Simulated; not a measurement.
**In_Zn (0) in a 72-atom cell of ZnO (P6_3mc)**

How does the lattice of ZnO (P6_3mc) respond to In_Zn at charge 0, and which states lie at the filling edge? The model is a cell of 72 host atoms with 1 Zn taken out and 1 In put in.

Main program and level: unnamed code; plane-wave PAW DFT, r2SCAN; relaxation and single points of a defect supercell.

## Step 1: The structure

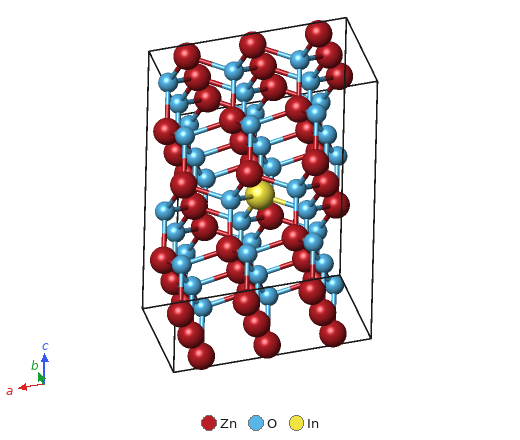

The cell as given, from a free direction (zinc red, oxygen blue, indium yellow). Some periodic images of atoms are drawn too.

The cell holds 72 atoms: 35 Zn, 36 O and 1 In. Cell: a = 9.705 Å, b = 9.705 Å, c = 10.424 Å, α = 90.0°, β = 90.0°, γ = 120.0°. It derives from ZnO (space group P6_3mc). Nearest the centre at fractional (0.444, 0.556, 0.500): In38 at 0.00 Å, O11 at 1.97 Å, O43 at 1.97 Å, O35 at 1.97 Å, O40 at 1.98 Å, Zn9 at 3.21 Å, Zn41 at 3.21 Å, Zn13 at 3.21 Å.

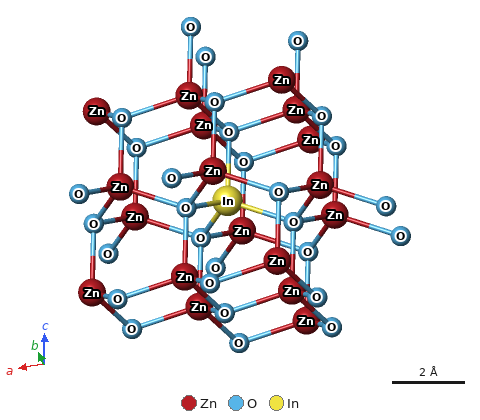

The atoms within 5 Å of the centre.

Known beforehand: the electronic dielectric constant, (5.30, 5.30, 5.34), and the static one, (10.07, 10.07, 10.93), from a response run on this crystal (DFPT, PBEsol) at that run's own cell.

The cell's shortest repeat is 9.7 Å.

The total moment is held at 1 μB.

## Step 2: Relaxation, r2SCAN

Random displacements of about 0.05 Å break the site symmetry at the start, so that the relaxation can reach a distorted minimum if there is one. Forces are taken at one point at (¼, ¼, ¼). The electron count is odd, so at least one spin is unpaired; this run locks the moment at 1 μB.

q0_M1.relax/input.yaml

```yaml
crystal:
  lattice:
    - [9.70468648, 0.0, 0.0]
    - [-4.85234324, 8.40450503, 0.0]
    - [0.0, 0.0, 10.424417]
  atoms:
    - { symbol: Zn, position: [0.22222222, 0.11111111, 0.25020876] }
    - { symbol: Zn, position: [0.11111111, 0.22222222, 0.00020876] }
    - { symbol: O, position: [0.22222222, 0.11111111, 0.43994624] }
    - { symbol: O, position: [0.11111111, 0.22222222, 0.18994624] }
    - { symbol: Zn, position: [0.22222222, 0.11111111, 0.75020876] }
    - { symbol: Zn, position: [0.11111111, 0.22222222, 0.50020876] }
    - { symbol: O, position: [0.22222222, 0.11111111, 0.93994624] }
    - { symbol: O, position: [0.11111111, 0.22222222, 0.68994624] }
    - { symbol: Zn, position: [0.22222222, 0.44444444, 0.25020876] }
    - { symbol: Zn, position: [0.11111111, 0.55555556, 0.00020876] }
    - { symbol: O, position: [0.22222222, 0.44444444, 0.43994624] }
    - { symbol: O, position: [0.11111111, 0.55555556, 0.18994624] }
    - { symbol: Zn, position: [0.22222222, 0.44444444, 0.75020876] }
    - { symbol: Zn, position: [0.11111111, 0.55555556, 0.50020876] }
    - { symbol: O, position: [0.22222222, 0.44444444, 0.93994624] }
    - { symbol: O, position: [0.11111111, 0.55555556, 0.68994624] }
    - { symbol: Zn, position: [0.22222222, 0.77777778, 0.25020876] }
    - { symbol: Zn, position: [0.11111111, 0.88888889, 0.00020876] }
    - { symbol: O, position: [0.22222222, 0.77777778, 0.43994624] }
    - { symbol: O, position: [0.11111111, 0.88888889, 0.18994624] }
    - { symbol: Zn, position: [0.22222222, 0.77777778, 0.75020876] }
    - { symbol: Zn, position: [0.11111111, 0.88888889, 0.50020876] }
    - { symbol: O, position: [0.22222222, 0.77777778, 0.93994624] }
    - { symbol: O, position: [0.11111111, 0.88888889, 0.68994624] }
    - { symbol: Zn, position: [0.55555556, 0.11111111, 0.25020876] }
    - { symbol: Zn, position: [0.44444444, 0.22222222, 0.00020876] }
    - { symbol: O, position: [0.55555556, 0.11111111, 0.43994624] }
    - { symbol: O, position: [0.44444444, 0.22222222, 0.18994624] }
    - { symbol: Zn, position: [0.55555556, 0.11111111, 0.75020876] }
    - { symbol: Zn, position: [0.44444444, 0.22222222, 0.50020876] }
    - { symbol: O, position: [0.55555556, 0.11111111, 0.93994624] }
    - { symbol: O, position: [0.44444444, 0.22222222, 0.68994624] }
    - { symbol: Zn, position: [0.55555556, 0.44444444, 0.25020876] }
    - { symbol: Zn, position: [0.44444444, 0.55555556, 0.00020876] }
    - { symbol: O, position: [0.55555556, 0.44444444, 0.43994624] }
    - { symbol: O, position: [0.44444444, 0.55555556, 0.18994624] }
    - { symbol: Zn, position: [0.55555556, 0.44444444, 0.75020876] }
    - { symbol: In, position: [0.44444444, 0.55555556, 0.50020876] }
    - { symbol: O, position: [0.55555556, 0.44444444, 0.93994624] }
    - { symbol: O, position: [0.44444444, 0.55555556, 0.68994624] }
    - { symbol: Zn, position: [0.55555556, 0.77777778, 0.25020876] }
    - { symbol: Zn, position: [0.44444444, 0.88888889, 0.00020876] }
    - { symbol: O, position: [0.55555556, 0.77777778, 0.43994624] }
    - { symbol: O, position: [0.44444444, 0.88888889, 0.18994624] }
    - { symbol: Zn, position: [0.55555556, 0.77777778, 0.75020876] }
    - { symbol: Zn, position: [0.44444444, 0.88888889, 0.50020876] }
    - { symbol: O, position: [0.55555556, 0.77777778, 0.93994624] }
    - { symbol: O, position: [0.44444444, 0.88888889, 0.68994624] }
    - { symbol: Zn, position: [0.88888889, 0.11111111, 0.25020876] }
    - { symbol: Zn, position: [0.77777778, 0.22222222, 0.00020876] }
    - { symbol: O, position: [0.88888889, 0.11111111, 0.43994624] }
    - { symbol: O, position: [0.77777778, 0.22222222, 0.18994624] }
    - { symbol: Zn, position: [0.88888889, 0.11111111, 0.75020876] }
    - { symbol: Zn, position: [0.77777778, 0.22222222, 0.50020876] }
    - { symbol: O, position: [0.88888889, 0.11111111, 0.93994624] }
    - { symbol: O, position: [0.77777778, 0.22222222, 0.68994624] }
    - { symbol: Zn, position: [0.88888889, 0.44444444, 0.25020876] }
    - { symbol: Zn, position: [0.77777778, 0.55555556, 0.00020876] }
    - { symbol: O, position: [0.88888889, 0.44444444, 0.43994624] }
    - { symbol: O, position: [0.77777778, 0.55555556, 0.18994624] }
    - { symbol: Zn, position: [0.88888889, 0.44444444, 0.75020876] }
    - { symbol: Zn, position: [0.77777778, 0.55555556, 0.50020876] }
    - { symbol: O, position: [0.88888889, 0.44444444, 0.93994624] }
    - { symbol: O, position: [0.77777778, 0.55555556, 0.68994624] }
    - { symbol: Zn, position: [0.88888889, 0.77777778, 0.25020876] }
    - { symbol: Zn, position: [0.77777778, 0.88888889, 0.00020876] }
    - { symbol: O, position: [0.88888889, 0.77777778, 0.43994624] }
    - { symbol: O, position: [0.77777778, 0.88888889, 0.18994624] }
    - { symbol: Zn, position: [0.88888889, 0.77777778, 0.75020876] }
    - { symbol: Zn, position: [0.77777778, 0.88888889, 0.50020876] }
    - { symbol: O, position: [0.88888889, 0.77777778, 0.93994624] }
    - { symbol: O, position: [0.77777778, 0.88888889, 0.68994624] }
  host:
    repeats: [3, 3, 2]
    atoms:
      - { symbol: Zn, position: [0.66666667, 0.33333333, 0.50041752] }
      - { symbol: Zn, position: [0.33333333, 0.66666667, 0.00041752] }
      - { symbol: O, position: [0.66666667, 0.33333333, 0.87989248] }
      - { symbol: O, position: [0.33333333, 0.66666667, 0.37989248] }
basis:
  ecutwfc: 500
  xc_grid: 2
hamiltonian:
  xc: r2scan
  pseudopotentials: { kind: paw, paw: { folder: soft_1 } }
kpoints:
  mp_grid: { grid: [1, 1, 1], shift: [0.25, 0.25, 0.25] }
magnetization:
  spin_polarized: true
  initial_magnetization: 1
  spin_locking: { lock_magnetization: hard }
scf:
  occupations: { method: fixed }
  max_iter: 80
output:
  forces: true
  charged_corrections:
    epsilon: [5.3, 5.3, 5.34]
    static_epsilon: [10.07, 10.07, 10.93]
    defect_position: [0.444444, 0.555556, 0.500209]
relax:
  f_tol: 0.02
  max_steps: 80
  random_displacement: { amplitude: 0.05, seed: 2925 }
checkpoint:
  write: "../q0_M1.relax.run"
  compress: false
  write_wavefunctions: true
  write_every: 100000
```

Command:

```
> dft run input.yaml --threads 4 --pin off --max-ram 15073MiB --backend cpu --events-out ev --progress --plain --runs-dir out
```

Numbers of over 12 decimals in the logs are rounded to 6 here.

The log of the run:

```text
[... repeated set-up lines and file paths are left out, and long positions are rounded to six places ...]
Warning: This run holds its total moment fixed (magnetization.spin_locking.lock_magnetization: hard) and mixes its density by anderson or broyden (scf.mixing.algorithm, typed or taken by auto). [...]
Engine: dft, aarch64-unknown-linux-gnu
Pseudopotentials: kind: paw
Pseudopotential: Zn, paw, valence charge 12, recommended cutoff 500 eV (meta_gga), soft_1/Zn.paw
Pseudopotential: O, paw, valence charge 6, recommended cutoff 500 eV (meta_gga), soft_1/O.paw
Pseudopotential: In, paw, valence charge 13, recommended cutoff 500 eV (meta_gga), soft_1/In.paw
Functional definition: r2SCAN
  parameter k0 = 0.174
  parameter k1 = 0.065
  parameter a1 = 4.9479
  exchange = r2scan_x(k0 = k0, k1 = k1, a1 = a1)
  correlation = r2scan_c
Crystal: 72 atoms, lattice volume = 850.248 Å³
Basis set: ecut = 500 eV, 21561 PW (Γ), exchange–correlation on 144×144×160 points (8 copies of the dense FFT grid, shifted against one another)
Bands: 397, of which v1, the nominal top of the filled ones, is band 325 counted from 1 (324 counted from 0)
Symmetry: 1 space group operations
k-points: 1
Non-local potential: Zn, projectors of the file, l = 0: 2, l = 1: 2, l = 2: 3, l = 3: 1
Non-local potential: O, projectors of the file, l = 0: 2, l = 1: 2, l = 2: 1
Non-local potential: In, projectors of the file, l = 0: 2, l = 1: 2, l = 2: 2, l = 3: 1
PAW form: soft (Blöchl's): semilocal exchange-correlation on the pseudo side does not see the compensation charge
PAW frozen core: Zn, regenerated for the run's functional (the file was generated under x = pbe(κ = 0.804, μ = 0.219515), c = pbe(β = 0.066725))
PAW frozen core: O, regenerated for the run's functional (the file was generated under x = pbe(κ = 0.804, μ = 0.219515), c = pbe(β = 0.066725))
PAW frozen core: In, regenerated for the run's functional (the file was generated under x = pbe(κ = 0.804, μ = 0.219515), c = pbe(β = 0.066725))
PAW one-centre angular grid: Zn, 590 points (default); XC on 160 Gauss nodes
PAW one-centre angular grid: O, 302 points (default); XC on 160 Gauss nodes
PAW one-centre angular grid: In, 590 points (default); XC on 160 Gauss nodes
Initial density: superposition of atomic densities (chi_scale 0.1, normalization cell, long waves kept (reshape's long-wave potential 0.07 eV rms))
Starting moments: Σ|m| = 1 μB on 72 of 72 sites
Initial wavefunctions: pseudopotential atomic-orbital guess
Functional: x = r2scan, c = r2scan; τ floored in thin density (d = 2e-4 eV/Å³)
SCF iter   1: F=—  HF=-142518.681184 eV  |F-HF|=—  |Δ(HF+E_count)|=         —  Δρ=6.24e-2 (↑5.99e-2 ↓6.24e-2)  dr2=6.70e1  dr2_τ=4.10e-1  dr2_m=1.50e-2  M=1.000 μB ∫|m|=1.001 μB  β_m=1.20  ethr=3.10e-3  ⟨swp⟩=4.0  Hψ=2904  notcnv=0  defer=140
preconditioner: auto → Resta (q_TF=auto, 2.608 Å⁻¹)  ε∞=5.7  [insulator: Δε(μ)=0.808 eV  Ē_g=15.030 eV  n_scr=242 (ndim 8)  ℏωp=32.4 eV  f_vac=0.000  ε∞_Penn≈5.7]
spin=Collinear: Resta preconditioning applied to the charge; magnetization (m = ρ↑ − ρ↓) channel mixes plain (no charge-response kernel on spin).
SCF iter   2: F=—  HF=-142504.038832 eV  |F-HF|=—  |Δ(HF+E_count)|=    1.46e1  Δρ=3.26e-2 (↑3.26e-2 ↓3.24e-2)  dr2=2.16e1  dr2_τ=8.56e-2  dr2_m=2.82e-4  M=1.000 μB ∫|m|=1.029 μB  β_m=1.20  ethr=3.10e-3  ⟨swp⟩=2.0  Hψ=1442  notcnv=0  defer=138  κ⁻¹=1.0e0(r=1)
SCF iter   3: F=—  HF=-142501.498958 eV  |F-HF|=—  |Δ(HF+E_count)|=    2.54e0  Δρ=8.70e-3 (↑8.60e-3 ↓8.70e-3)  dr2=2.48e0  dr2_τ=1.43e-2  dr2_m=9.85e-4  M=1.000 μB ∫|m|=1.059 μB  β_m=1.20  ethr=3.10e-3  ⟨swp⟩=2.0  Hψ=1233  notcnv=0  defer=138  κ⁻¹=1.5e-2(r=2)
SCF iter   4: F=—  HF=-142501.069419 eV  |F-HF|=—  |Δ(HF+E_count)|=   4.30e-1  Δρ=4.44e-3 (↑4.16e-3 ↓4.44e-3)  dr2=4.44e-1  dr2_τ=6.24e-3  dr2_m=1.63e-3  M=1.000 μB ∫|m|=1.056 μB  β_m=1.20  ethr=3.81e-4  ⟨swp⟩=2.0  Hψ=1335  notcnv=0  defer=141  κ⁻¹=8.1e-3(r=3)
SCF iter   5: F=—  HF=-142501.406763 eV  |F-HF|=—  |Δ(HF+E_count)|=   3.37e-1  Δρ=3.65e-3 (↑3.65e-3 ↓3.50e-3)  dr2=1.82e-1  dr2_τ=1.49e-3  dr2_m=1.14e-4  M=1.000 μB ∫|m|=1.059 μB  β_m=1.20  ethr=6.85e-5  ⟨swp⟩=2.0  Hψ=1231  notcnv=0  defer=141  κ⁻¹=7.3e-4(r=4)
SCF iter   6: F=—  HF=-142501.490577 eV  |F-HF|=—  |Δ(HF+E_count)|=   8.38e-2  Δρ=1.08e-3 (↑6.75e-4 ↓1.08e-3)  dr2=1.92e-2  dr2_τ=1.71e-4  dr2_m=5.66e-4  M=1.000 μB ∫|m|=1.059 μB  β_m=1.20  ethr=2.81e-5  ⟨swp⟩=2.5  Hψ=1346  notcnv=0  defer=141  κ⁻¹=2.3e-4(r=5)
SCF iter   7: F=—  HF=-142501.478193 eV  |F-HF|=—  |Δ(HF+E_count)|=   1.24e-2  Δρ=5.16e-4 (↑5.16e-4 ↓4.98e-4)  dr2=5.15e-3  dr2_τ=4.55e-5  dr2_m=1.02e-5  M=1.000 μB ∫|m|=1.058 μB  β_m=1.20  ethr=2.96e-6  ⟨swp⟩=2.5  Hψ=982  notcnv=0  defer=141  κ⁻¹=3.1e-5(r=6)
SCF iter   8: F=—  HF=-142501.480548 eV  |F-HF|=—  |Δ(HF+E_count)|=   2.35e-3  Δρ=3.25e-4 (↑3.25e-4 ↓3.06e-4)  dr2=9.96e-4  dr2_τ=1.25e-5  dr2_m=2.30e-6  M=1.000 μB ∫|m|=1.058 μB  β_m=1.20  ethr=7.94e-7  ⟨swp⟩=2.0  Hψ=1241  notcnv=0  defer=141  κ⁻¹=1.1e-5(r=7)
SCF iter   9: F=—  HF=-142501.488324 eV  |F-HF|=—  |Δ(HF+E_count)|=   7.78e-3  Δρ=3.53e-4 (↑3.53e-4 ↓3.42e-4)  dr2=1.88e-3  dr2_τ=5.27e-6  dr2_m=3.28e-7  M=1.000 μB ∫|m|=1.057 μB  β_m=1.20  ethr=1.53e-7  ⟨swp⟩=2.0  Hψ=1313  notcnv=0  defer=141  κ⁻¹=1.2e-6(r=8)
[...]
relax step   2: F+E_penalty+E_count = -142502.49485625 eV  Δ(F+E_penalty+E_count) = -1.008e0 eV  max|allowed force component| = 8.579e-1 eV/Å  Δτ_max = 0.0869 Å  (8 SCF iters, dr2 threshold 1.00e-4 eV, accepted)
relax step   3: F+E_penalty+E_count = -142502.97652189 eV  Δ(F+E_penalty+E_count) = -4.817e-1 eV  max|allowed force component| = 5.683e-2 eV/Å  Δτ_max = 0.0640 Å  (8 SCF iters, dr2 threshold 4.60e-5 eV, accepted)
relax step   4: F+E_penalty+E_count = -142502.98015521 eV  Δ(F+E_penalty+E_count) = -3.633e-3 eV  max|allowed force component| = 2.838e-2 eV/Å  Δτ_max = 0.0126 Å  (9 SCF iters, accepted)
[...]
relax step   5: F+E_penalty+E_count = -142502.98058435 eV  Δ(F+E_penalty+E_count) = -4.291e-4 eV  max|allowed force component| = 5.210e-3 eV/Å  Δτ_max = 0.0077 Å  (8 SCF iters, accepted)
NSCF: frozen V_eff on 1 k-points
the band table was solved once a step of the walk had ended and its energy, with any forces and stress, was formed, with the checks that follow a solve (3103 applications of the Hamiltonian). They found nothing against the state; [...]
iter 1 solved again at ethr=5.56e-12 eV; its pass at ethr=3.10e-3 eV (dr2=3.61e-8 eV) is discarded
SCF iter   1: F=—  HF=-142502.980584 eV  |F-HF|=—  |Δ(HF+E_count)|=         —  Δρ=1.19e-6 (↑1.19e-6 ↓1.17e-6)  dr2=3.60e-8  dr2_τ=2.19e-10  dr2_m=2.64e-10  M=1.000 μB ∫|m|=1.058 μB  β_m=1.20  ethr=5.56e-12  ⟨swp⟩=3.0  Hψ=2835  notcnv=0
SCF iter   2: F=-142502.980584 eV  HF=-142502.980584 eV  |F-HF|=8.03e-9  |Δ(HF+E_count)|=   9.34e-9  Δρ=8.49e-7 (↑8.46e-7 ↓8.49e-7)  dr2=2.00e-8  dr2_τ=1.07e-10  dr2_m=1.09e-11  M=1.000 μB ∫|m|=1.058 μB  ethr=5.55e-12  ⟨swp⟩=3.0  Hψ=1461  notcnv=0
SCF 6 converged in 2 iterations: F = -142502.980584 eV  dr2 = 2.00e-8
NSCF: frozen V_eff on 1 k-points
the band table was solved once a step of the walk had ended and its energy, with any forces and stress, was formed, with the checks that follow a solve (2233 applications of the Hamiltonian). They found nothing against the state; [...]
SCF converged after 2 iterations
Stability not checked: this state was not tested for a lower state beside it, because the mixer in use, unlike msr1, does not test its closes by its own steps (another_mixer; see scf.mixing.algorithm and scf.lower_state_search)
Magnetization: 1.0000 μB (325.0000 up, 324.0000 down)
Absolute magnetization: 1.0667 μB (∫|ρ↑−ρ↓|, with the PAW one-centre terms)
Spin contamination: 0.0004 ħ² per cell (⟨S²⟩ above its minimum at these occupations)
Per-site moments (μB) at R_I (Å): [(0.00105021, 0.810290), (0.00114248, 0.810448), (0.013272, 0.810142), [... 69 left out ...]
Free energy (F): -142502.980584 eV
Harris-Foulkes:  -142502.980584 eV  (|F-HF|=8.03e-9)
Internal energy: -142502.980584 eV  (E = F + TS)
E sigma→0 (E₀):  -142502.980584 eV
Fermi energy:    9.478313 (↑ 9.478313, ↓ 6.889715) eV
--- Per-component energies (eV) ---
  E_band       = 881.370182
  E_kinetic    = 11424.537409
  E_local      = -78974.982658  (includes V_loc(G=0)·N_el)
  E_nonlocal   = 31310.509683
  E_hartree    = 29821.868642
  E_xc         = -5109.971671
  E_vxc        = -5533.767951  (∫ρ·V_xc dr)
  E_paw        = -77325.246775  (= ΣΔE_a)
  E_vpaw       = -17315.642263  (= ΣTr[D̂ρ^β])
  E_aug_tail   = 0.011351  (compensation charges beyond the density's cutoff)
  E_vtau       = 326.967445  (kinetic-family band-sum trace: ∫τ·v_τ [+ j·A + Jᵃ·Aᵃ] dr)
  E_ewald      = -53643.130644
  E_core_change = -6.575921  (= ΣΔE_core)
  E_smearing   = -0.000000  (= −TS)
  E_closure    = -0.000000  (closes the sum)
  Σ components = -142502.980584   (vs F -142502.980584, Δ=0.00e0)
--- Forces (eV/Å), atoms counted from 1 ---
  atom   1  Zn     0.00024962    -0.00170074     0.00061891
  atom   2  Zn     0.00102147    -0.00180736    -0.00170642
  [... 6 atoms left out ...]
  atom   9  Zn     0.00157908    -0.00143669     0.00171503
  [... 1 atom left out ...]
  atom  11  O     -0.00264630    -0.00129581    -0.00062634
  [... 1 atom left out ...]
  atom  13  Zn     0.00185125    -0.00009125    -0.00167711
  [... 19 atoms left out ...]
  atom  33  Zn    -0.00093649    -0.00161438     0.00127365
  [... 1 atom left out ...]
  atom  35  O     -0.00010772     0.00514574     0.00141263
  [... 2 atoms left out ...]
  atom  38  In    -0.00498074     0.00123873    -0.00248521
  [... 1 atom left out ...]
  atom  40  O      0.00175326    -0.00278913     0.00251145
  atom  41  Zn     0.00072037     0.00049216     0.00173107
  [... 1 atom left out ...]
  atom  43  O      0.00345673     0.00083955    -0.00322311
  [... 1 atom left out ...]
  atom  45  Zn     0.00123524     0.00032814    -0.00010713
  [... 27 atoms left out ...]
  max |Σ_I F_I| component: 2.07e-2 eV/Å
--- Band table (eV) ---
  k-point 0 ↑: bands = ["-12.1058", "-12.0132", "-11.9700", "-11.9474", [... 389 left out ...] "17.8745", "17.9337", "17.9527", "17.9896"]
  k-point 0 ↓: bands = ["-12.0602", "-11.9672", "-11.9241", "-11.9032", [... 389 left out ...] "17.9091", "17.9651", "17.9790", "18.0169"]
--- Relaxed structure (5 steps of the walk, 5 accepted, 0 SCFs on fresh bases) ---
  F+E_penalty+E_count = -142502.98058435 eV   max|allowed force component| = 5.210e-3 eV/Å
  atoms:
    - { symbol: Zn, position: [0.222582, 0.111362, 0.250373] }
    - { symbol: Zn, position: [0.110455, 0.221039, 0.000248] }
    [... 6 atoms left out ...]
    - { symbol: Zn, position: [0.218576, 0.443141, 0.243656] }
    [... 1 atom left out ...]
    - { symbol: O, position: [0.211038, 0.439046, 0.436037] }
    [... 1 atom left out ...]
    - { symbol: Zn, position: [0.217532, 0.442714, 0.756211] }
    [... 19 atoms left out ...]
    - { symbol: Zn, position: [0.558350, 0.443081, 0.243683] }
    [... 1 atom left out ...]
    - { symbol: O, position: [0.561685, 0.439429, 0.436033] }
    [... 2 atoms left out ...]
    - { symbol: In, position: [0.444831, 0.556446, 0.499522] }
    [... 1 atom left out ...]
    - { symbol: O, position: [0.444613, 0.556531, 0.700048] }
    - { symbol: Zn, position: [0.558189, 0.782816, 0.243748] }
    [... 1 atom left out ...]
    - { symbol: O, position: [0.562019, 0.790309, 0.436105] }
    [... 1 atom left out ...]
    - { symbol: Zn, position: [0.558373, 0.783681, 0.756194] }
    [... 27 atoms left out ...]
```

It took 5.6 min on 4 threads of Arm Neoverse V2, shared host; peak memory 5.1 GiB; 22 min of CPU time.

(Part 1 of 2 ends here.)

[Logs are printed without paths, hosts, clocks, repeated set-up lines and the standing remarks that a program may print on its own settings, such as how far it seeks lower states.]

[Hosts, paths, dates, database ids (printed as entryN), source tags and the programs' standing remarks are cut or masked in the printed files.]

[A defect's name tells the site on which it was built; relaxed atoms can leave that site.]

[For some hosts the program warned that the k-mesh of the response run may be too coarse for force constants and the static dielectric constant; such warnings are not shown here.]
